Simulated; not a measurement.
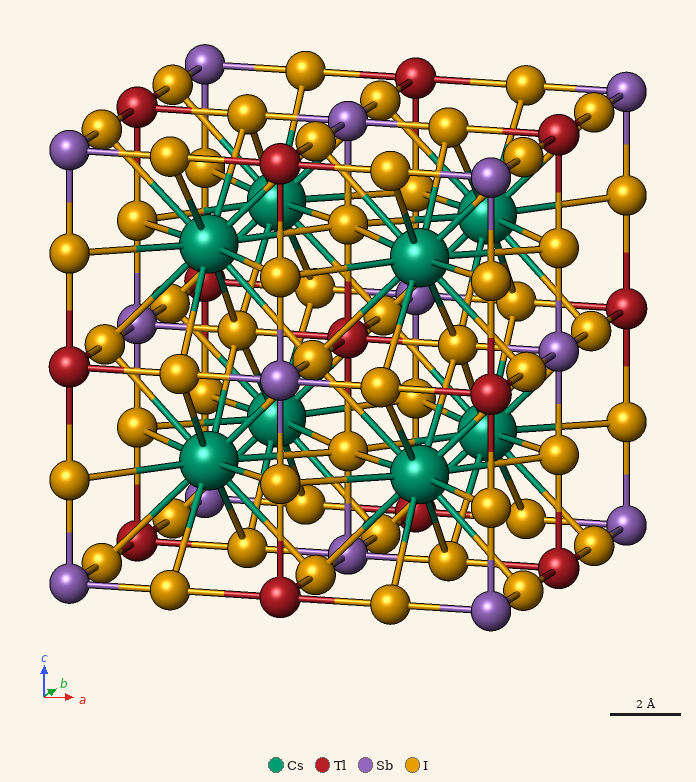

*The structure as given in the input (ball-and-stick view of the cell 4 times as large as that of the calculation, set on its symmetry axes, seen slightly off an axis).*

Near neighbours in the crystal (not all of them lie inside the picture): Cs has 12 I at 4.50 Å; Tl has 6 I at 3.33 Å; Sb has 6 I at 3.03 Å; I has 4 Cs at 4.50 Å, 1 Sb at 3.03 Å and 1 Tl at 3.33 Å.

## Cs₂TlSbI₆: single-point calculation

- system: Cs₂TlSbI₆ (Fm-3m, 10 atoms in the cell)
- method: DFT LDA, scalar-relativistic, plane waves, PAW, no spin polarisation

The structure derives from a Materials Project entry.

**Output**
```
Engine: dft, x86_64-unknown-linux-gnu
Pseudopotentials: kind: paw
Pseudopotential: Cs, paw, valence charge 9, recommended cutoff 420 eV (normal), Cs.paw
Pseudopotential: Tl, paw, valence charge 13, recommended cutoff 420 eV (normal), Tl.paw
Pseudopotential: Sb, paw, valence charge 15, recommended cutoff 420 eV (normal), Sb.paw
Pseudopotential: I, paw, valence charge 17, recommended cutoff 420 eV (normal), I.paw
Functional definition: SPW92
  exchange = slater_x
  correlation = pw_c
Crystal: 10 atoms, lattice volume = 514.614 Å³
Basis set: ecut = 420 eV, 9985 PW (Γ)
Bands: 89, of which v1, the nominal top of the filled ones, is band 74 counted from 1 (73 counted from 0)
Symmetry: 48 space group operations
Space group: Fm-3m (ITA 225), of the structure as read, at distance tolerance 8.0e-5 Å
k-points: 8 of 64
Non-local potential: Cs, projectors of the file, l = 0: 3, l = 1: 2, l = 2: 2, l = 3: 2
Non-local potential: Tl, projectors of the file, l = 0: 2, l = 1: 2, l = 2: 2, l = 3: 1
Non-local potential: Sb, projectors of the file, l = 0: 2, l = 1: 2, l = 2: 2, l = 3: 2
Non-local potential: I, projectors of the file, l = 0: 2, l = 1: 2, l = 2: 2, l = 3: 2
PAW form: soft (Blöchl's): semilocal exchange-correlation on the pseudo side does not see the compensation charge
PAW frozen core: Cs, regenerated for the run's functional, and the local potential with it (the file was generated under x = pbe(κ = 0.804, μ = 0.2195149727645171), c = pbe(β = 0.06672455060314922))
PAW frozen core: Tl, regenerated for the run's functional, and the local potential with it (the file was generated under x = pbe(κ = 0.804, μ = 0.2195149727645171), c = pbe(β = 0.06672455060314922))
PAW frozen core: Sb, regenerated for the run's functional, and the local potential with it (the file was generated under x = pbe(κ = 0.804, μ = 0.2195149727645171), c = pbe(β = 0.06672455060314922))
PAW frozen core: I, regenerated for the run's functional, and the local potential with it (the file was generated under x = pbe(κ = 0.804, μ = 0.2195149727645171), c = pbe(β = 0.06672455060314922))
PAW one-centre angular grid: Cs, 194 points (default); XC on 64 Gauss nodes
PAW one-centre angular grid: Tl, 590 points (default); XC on 64 Gauss nodes
PAW one-centre angular grid: Sb, 590 points (default); XC on 64 Gauss nodes
PAW one-centre angular grid: I, 590 points (default); XC on 64 Gauss nodes
Initial density: superposition of atomic densities (neutral atoms: chi_scale 0, normalization atom), corrected by the library's trained network
Initial wavefunctions: pseudopotential atomic-orbital guess
Functional: x = slater, c = lda
SCF iter   1: F=—  HF=-72635.475651 eV  |F-HF|=—  |Δ(HF+E_count)|=         —  Δρ=3.77e-3  dr2=5.37e-2  ethr=1.77e-3  ⟨swp⟩=8.0  Hψ=3064  notcnv=0  defer=21
preconditioner: auto → Resta (q_TF=auto, 2.217 Å⁻¹)  ε∞=2.9  [insulator: Δε(μ)=0.869 eV  Ē_g=10.090 eV  σ=0.050 eV  W_gap=1.00  n_scr=112 (ndim 8)  ℏωp=14.1 eV  f_vac=0.184  D(μ)=0.00/eV (n_scr^D=0)  ε∞_Penn≈2.9]
SCF iter   2: F=—  HF=-72635.457182 eV  |F-HF|=—  |Δ(HF+E_count)|=   1.85e-2  Δρ=2.13e-3  dr2=1.49e-2  ethr=3.63e-5  ⟨swp⟩=2.1  Hψ=1205  notcnv=0  defer=46
SCF iter   3: F=—  HF=-72635.455198 eV  |F-HF|=—  |Δ(HF+E_count)|=   1.98e-3  Δρ=4.78e-4  dr2=1.09e-3  ethr=1.00e-5  ⟨swp⟩=2.0  Hψ=1225  notcnv=0  defer=24
automatic band count: iteration 3 solves 86 bands in place of 89: the levels show a gap, and the empty bands left out lie too high to hold charge; the band table lists the bands solved (type scf.n_extra_bands for more)
SCF iter   4: F=—  HF=-72635.454564 eV  |F-HF|=—  |Δ(HF+E_count)|=   6.34e-4  Δρ=1.49e-4  dr2=1.62e-4  ethr=7.37e-7  ⟨swp⟩=2.0  Hψ=1223  notcnv=0  defer=24
SCF iter   5: F=—  HF=-72635.454573 eV  |F-HF|=—  |Δ(HF+E_count)|=   9.56e-6  Δρ=3.38e-5  dr2=1.76e-5  ethr=1.10e-7  ⟨swp⟩=2.0  Hψ=1183  notcnv=0  defer=24
SCF iter   6: F=—  HF=-72635.454293 eV  |F-HF|=—  |Δ(HF+E_count)|=   2.80e-4  Δρ=1.75e-5  dr2=5.90e-6  ethr=1.19e-8  ⟨swp⟩=3.0  Hψ=1571  notcnv=0  defer=24
SCF iter   7: F=—  HF=-72635.454292 eV  |F-HF|=—  |Δ(HF+E_count)|=   8.29e-7  Δρ=5.10e-6  dr2=2.60e-7  ethr=3.99e-9  ⟨swp⟩=2.0  Hψ=751  notcnv=0  defer=24
SCF iter   8: F=-72635.454292 eV  HF=-72635.454292 eV  |F-HF|=1.65e-8  |Δ(HF+E_count)|=   2.92e-9  Δρ=1.91e-6  dr2=2.74e-8  ethr=6.76e-11  ⟨swp⟩=13.4  Hψ=3216  notcnv=0
SCF 1 converged in 8 iterations: F = -72635.454292 eV  dr2 = 2.74e-8
  greatest PAW one-centre occupation: 1.000 electrons in one spin orbital (limit 2), on the I atom at site 9 (counted from 0), in its partial waves of l = 2
```

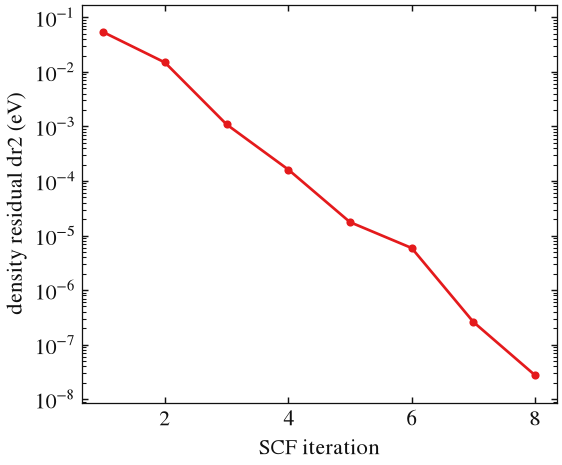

*Convergence of the self-consistent field: density residual dr2 against the SCF iteration.*

The residual falls at every step.

```
SCF converged after 8 iterations
Free energy (F): -72635.454292 eV
Harris-Foulkes:  -72635.454292 eV  (|F-HF|=1.65e-8)
Internal energy: -72635.454292 eV  (E = F + TS)
E sigma→0 (E₀):  -72635.454292 eV
Fermi energy:    4.135669 eV
--- Per-component energies (eV) ---
  E_band       = -2954.649320
  E_kinetic    = 1957.095590
  E_local      = -19038.888473  (includes V_loc(G=0)·N_el)
  E_nonlocal   = 236.482805
  E_hartree    = 9239.182963
  E_xc         = -1472.866358
  E_vxc        = -1260.969115  (∫ρ·V_xc dr)
  E_paw        = -52055.479432  (= ΣΔE_a)
  E_vpaw       = -3326.750070  (= ΣTr[D̂ρ^β])
  E_aug_tail   = 0.000424  (compensation charges beyond the density's cutoff)
  E_ewald      = -11506.627477
  E_core_change = 5.645665  (= ΣΔE_core)
  E_smearing   = -0.000000  (= −TS)
  E_closure    = -0.000000  (closes the sum)
  Σ components = -72635.454292   (vs F -72635.454292, Δ=0.00e0)
--- Forces (eV/Å), atoms counted from 1 ---
  atom   1  Cs     0.00000000    -0.00000000     0.00000000
  atom   2  Cs    -0.00000000     0.00000000     0.00000000
  atom   3  Tl     0.00000000    -0.00000000    -0.00000000
  atom   4  Sb     0.00000000     0.00000000     0.00000000
  atom   5  I     -0.07398603    -0.00000000    -0.00000000
  atom   6  I      0.00000000    -0.00000000    -0.07398603
  atom   7  I      0.07398603    -0.00000000    -0.00000000
  atom   8  I     -0.00000000    -0.07398603    -0.00000000
  atom   9  I     -0.00000000     0.07398603     0.00000000
  atom  10  I     -0.00000000     0.00000000     0.07398603
  max |Σ_I F_I| component: 1.39e-17 eV/Å
--- Stress (GPa, compression-positive) ---
       -1.837780      -0.000000      -0.000000
       -0.000000      -1.837780       0.000000
        0.000000      -0.000000      -1.837780
  P = ⅓ Tr σ = -1.8378 GPa (-18.378 kbar)
--- Band table (eV; the first three rows and the last of 8) ---
  k-point 0: bands = ["-40.7253", "-40.7251", "-40.7251", "-40.7251", "-40.7250", "-40.7250", "-40.6824", "-40.6824", "-40.6824", "-40.6822", "-40.6822", "-40.6822", "-40.6822", "-40.6822", "-40.6822", "-40.6820", "-40.6820", "-40.6820", "-40.5652", "-40.5652", "-40.5652", "-40.5652", "-40.5652", "-40.5652", "-40.5647", "-40.5647", "-40.5646", "-40.5646", "-40.5646", "-40.5645", "-25.8606", "-25.8606", "-25.8545", "-25.8545", "-25.8545", "-18.0268", "-18.0261", "-9.0452", "-8.4129", "-8.4129", "-8.4129", "-8.3090", "-8.3090", "-7.0587", "-7.0587", "-7.0587", "-7.0167", "-7.0167", "-5.4637", "-4.7445", "-4.7445", "-4.7445", "-4.7292", "-4.7292", "-4.7292", "-1.7389", "-0.3759", "-0.3759", "-0.3759", "1.2239", "1.2239", "1.2239", "1.9496", "1.9496", "2.1193", "2.1193", "2.1193", "2.2151", "2.2151", "2.2151", "2.6726", "2.6726", "2.6726", "3.6825", "4.5919", "4.5919", "4.5919", "6.1896", "7.1024", "7.3530", "7.3530", "7.8224", "7.8224", "7.8224", "8.0338", "8.0338"]
  k-point 1: bands = ["-40.7253", "-40.7251", "-40.7251", "-40.7251", "-40.7250", "-40.7250", "-40.6824", "-40.6824", "-40.6824", "-40.6822", "-40.6822", "-40.6822", "-40.6822", "-40.6822", "-40.6821", "-40.6820", "-40.6820", "-40.6820", "-40.5653", "-40.5652", "-40.5652", "-40.5652", "-40.5652", "-40.5652", "-40.5647", "-40.5647", "-40.5646", "-40.5646", "-40.5646", "-40.5645", "-25.8606", "-25.8606", "-25.8545", "-25.8545", "-25.8545", "-18.0267", "-18.0262", "-9.0143", "-8.4675", "-8.4303", "-8.4303", "-8.2872", "-8.2872", "-7.0587", "-7.0587", "-7.0587", "-7.0261", "-7.0261", "-5.3949", "-4.7398", "-4.7398", "-4.7330", "-4.7288", "-4.7288", "-4.7215", "-2.0384", "-0.2187", "-0.2187", "0.1075", "1.2049", "1.2812", "1.2812", "1.5870", "1.5870", "1.9800", "1.9800", "2.0571", "2.1834", "2.2371", "2.2371", "2.5403", "2.5403", "2.5907", "2.8573", "5.2077", "5.2077", "5.4469", "6.5898", "7.3459", "7.5971", "7.5971", "7.8758", "7.9241", "7.9241", "8.2100", "8.2100"]
  k-point 2: bands = ["-40.7252", "-40.7251", "-40.7251", "-40.7251", "-40.7250", "-40.7250", "-40.6824", "-40.6824", "-40.6824", "-40.6822", "-40.6822", "-40.6822", "-40.6822", "-40.6822", "-40.6821", "-40.6820", "-40.6820", "-40.6820", "-40.5652", "-40.5652", "-40.5652", "-40.5652", "-40.5652", "-40.5652", "-40.5646", "-40.5646", "-40.5646", "-40.5646", "-40.5646", "-40.5645", "-25.8606", "-25.8606", "-25.8545", "-25.8545", "-25.8545", "-18.0265", "-18.0265", "-8.9769", "-8.5280", "-8.4435", "-8.4435", "-8.2695", "-8.2695", "-7.0587", "-7.0587", "-7.0586", "-7.0355", "-7.0355", "-5.3243", "-4.7323", "-4.7323", "-4.7312", "-4.7312", "-4.7199", "-4.7146", "-2.2644", "0.0085", "0.0085", "0.6675", "1.0933", "1.0933", "1.1437", "1.5025", "1.5025", "1.7689", "1.7689", "1.9382", "2.1837", "2.2943", "2.2943", "2.2950", "2.4237", "2.4237", "2.4615", "5.9529", "5.9529", "6.2274", "7.0132", "7.3677", "7.3677", "7.3751", "7.7432", "8.1355", "8.1355", "8.1866", "8.1866"]
  k-point 7: bands = ["-40.7253", "-40.7251", "-40.7251", "-40.7251", "-40.7251", "-40.7250", "-40.6824", "-40.6824", "-40.6824", "-40.6822", "-40.6822", "-40.6822", "-40.6822", "-40.6822", "-40.6822", "-40.6820", "-40.6820", "-40.6820", "-40.5653", "-40.5652", "-40.5652", "-40.5652", "-40.5652", "-40.5652", "-40.5647", "-40.5646", "-40.5646", "-40.5646", "-40.5646", "-40.5645", "-25.8606", "-25.8606", "-25.8545", "-25.8545", "-25.8545", "-18.0265", "-18.0265", "-8.9801", "-8.4867", "-8.4183", "-8.4183", "-8.3487", "-8.2821", "-7.0783", "-7.0587", "-7.0587", "-7.0586", "-7.0292", "-5.2664", "-4.7273", "-4.7273", "-4.7243", "-4.7228", "-4.7224", "-4.7163", "-2.1199", "-0.2559", "-0.2559", "0.2125", "1.2182", "1.2281", "1.2281", "1.6351", "1.7858", "1.7858", "2.0033", "2.0033", "2.0745", "2.0912", "2.1120", "2.4314", "2.4314", "2.6748", "2.7090", "5.0859", "5.0859", "6.0590", "7.4750", "7.8629", "7.8629", "8.2305", "8.2648", "8.3395", "8.3395", "8.5444", "8.5444"]
--- Bader charges: 10 sites ---
  site symbol  charge [e]  shift [e]
     0     Cs      0.8665     0.0000
     1     Cs      0.8665     0.0000
     2     Tl      0.4979     0.0000
     3     Sb      0.9301     0.0000
     4      I     -0.5269     0.0000
     5      I     -0.5269     0.0000
     6      I     -0.5269     0.0000
     7      I     -0.5269     0.0000
     8      I     -0.5269     0.0000
     9      I     -0.5269     0.0000
  estimated error of the sums over rays = 3.8e-4 e
```

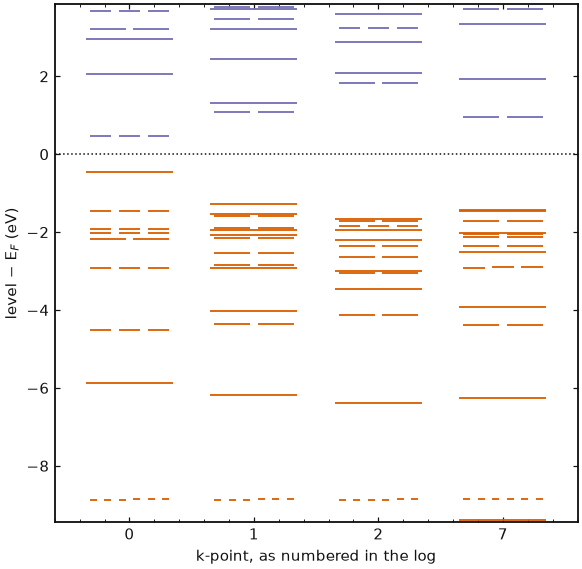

*Kohn–Sham levels near the Fermi level (dotted) at the few k-points that the log prints; levels within 0.02 eV of each other stand side by side.*

Among these points the highest filled and lowest empty levels are 0.91 eV apart, which is the gap on the mesh.

This output came from the following input.

**Input file**
```yaml
crystal:
  lattice:
    - [0.0, 6.360393, 6.360393]
    - [6.360393, 0.0, 6.360393]
    - [6.360393, 6.360393, 0.0]
  atoms:
    - { symbol: Cs, position: [0.75, 0.75, 0.75] }
    - { symbol: Cs, position: [0.25, 0.25, 0.25] }
    - { symbol: Tl, position: [0.5, 0.5, 0.5] }
    - { symbol: Sb, position: [0.0, 0.0, 0.0] }
    - { symbol: I, position: [0.761429, 0.238571, 0.238571] }
    - { symbol: I, position: [0.238571, 0.238571, 0.761429] }
    - { symbol: I, position: [0.238571, 0.761429, 0.761429] }
    - { symbol: I, position: [0.238571, 0.761429, 0.238571] }
    - { symbol: I, position: [0.761429, 0.238571, 0.761429] }
    - { symbol: I, position: [0.761429, 0.761429, 0.238571] }
basis:
  ecutwfc: 420
  fft_grid_basis: typed
kpoints:
  mp_grid: { grid: [4, 4, 4] }
hamiltonian:
  xc: lda
scf:
  occupations: { method: gaussian, width: 0.05 }
output:
  forces: true
  stress: true
  eigenvalues: true
  bader: true
  write_density: true
  volumetric_format: npy
```

Run as:
```bash
dft run input.yaml --threads 2 --pin off --max-ram 4096MiB --backend cpu --events-out ev --progress --plain --runs-dir out
```

**Results in brief**

| quantity | value |
| --- | --- |
| outcome | converged |
| space group (tolerance 0.01 Å) | Fm-3m (225) |
| electrons treated | 148 |
| free energy | −72635.4543 eV |
| Fermi energy | 4.136 eV |
| gap on the k-point mesh | 0.91 eV |
| pressure | −1.84 GPa |
| largest force (length of the vector) | 0.074 eV/Å |
| hardware | 2 threads of AMD EPYC (Zen 5), 16 GiB of memory available, shared host |
| wall time | 21 s (CPU time 41 s) |
| peak memory | 1.1 GiB |

**Remarks**

Spin–orbit coupling is left out, which matters for Tl.
